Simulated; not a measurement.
# Image charges in a defect calculation: V_O(1) in SnP₂O₇

An O vacancy (V_O(1)) in SnP₂O₇ (P1̄), in a supercell of 80 atoms. The energies are PBEsol results of an electronic-structure code. The number in brackets tells inequivalent sites apart, in the order of the run's input. The same total energies are turned into formation energies twice: with the image charges screened by the host's static dielectric constant, and with no image correction.

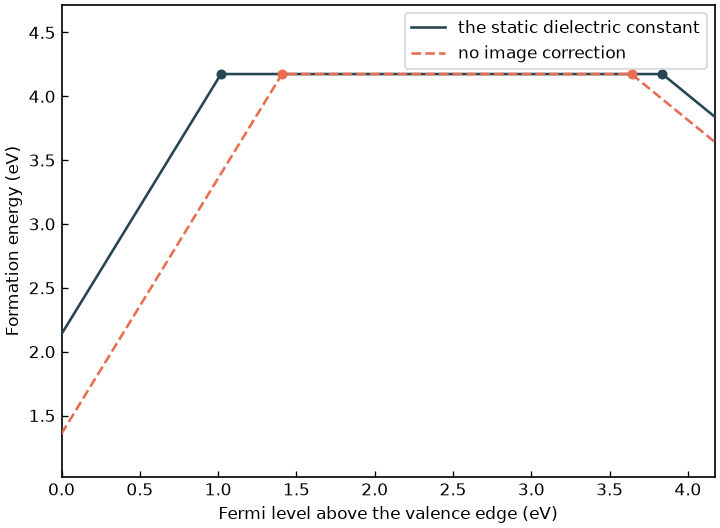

| charge state | static dielectric constant (eV) | no image correction (eV) | difference (eV) |
| --- | --- | --- | --- |
| +2 | 2.14 | 1.36 | −0.78 |
| +1 | 3.26 | 3.06 | −0.20 |
| 0 | 4.17 | 4.17 | 0.00 |
| −1 | 8.01 | 7.81 | −0.20 |

A very large dielectric constant was given, which removes the image correction; the state +2 shifts down by 0.78 eV, while the neutral one stays. ε(+2/0) moves from 1.02 to 1.41 eV above the valence edge. Energies are for the Fermi level at the valence edge, with pure elements as references.

Measured cost of this study's runs, whether or not they are used above, all on 4 threads of Arm Neoverse V2, shared host:

| run | level | formula | atoms | charge | k-mesh | cutoff | runs | wall time |
| --- | --- | --- | --- | --- | --- | --- | --- | --- |
| relaxation of atoms | PBEsol, spin-polarised | Sn8P16O55 | 79 | -1 | 1×1×1 | 420 eV | 1 | 7.7 min |
| relaxation of atoms | PBEsol | Sn8P16O55 | 79 | 0 | 1×1×1 | 420 eV | 1 | 2.9 min |
| relaxation of atoms | PBEsol, spin-polarised | Sn8P16O55 | 79 | +1 | 1×1×1 | 420 eV | 1 | 7 min |
| relaxation of atoms | PBEsol | Sn8P16O55 | 79 | +2 | 1×1×1 | 420 eV | 1 | 5 min |
| relaxation of atoms | PBEsol | SnP2O7 | 80 | 0 | 1×1×1 | 420 eV | 1 | 32 s |
| SCF and bands | PBEsol | SnP2O7 | 20 | 0 | 6×5×4 | 420 eV | 2 | 2.4 min each |
| SCF and fields at the nuclei, from a saved state | PBEsol, spin-polarised | Sn8P16O55 | 79 | -1 | 2×2×2 | 420 eV | 1 | 4.8 min |
| SCF, from a saved state | PBEsol | Sn8P16O55 | 79 | 0 | 2×2×2 | 420 eV | 4 | 2.2 to 2.4 min each |
| SCF and fields at the nuclei, from a saved state | PBEsol, spin-polarised | Sn8P16O55 | 79 | +1 | 2×2×2 | 420 eV | 1 | 5.4 min |
| SCF, from a saved state | PBEsol | Sn8P16O55 | 79 | +2 | 2×2×2 | 420 eV | 1 | 2.3 min |
| SCF | PBEsol | SnP2O7 | 80 | 0 | 2×2×2 | 420 eV | 1 | 1.7 min |
| place-levels (post-processing) | PBEsol | Sn8P16O55 | 79 | 0 | – | – | 1 | 0.47 s |
| place-levels (post-processing) (altered settings) | PBEsol | Sn8P16O55 | 79 | 0 | – | – | 1 | 0.48 s |

Each time is that of one step. Some steps read the files of earlier runs, which need not all be listed here.
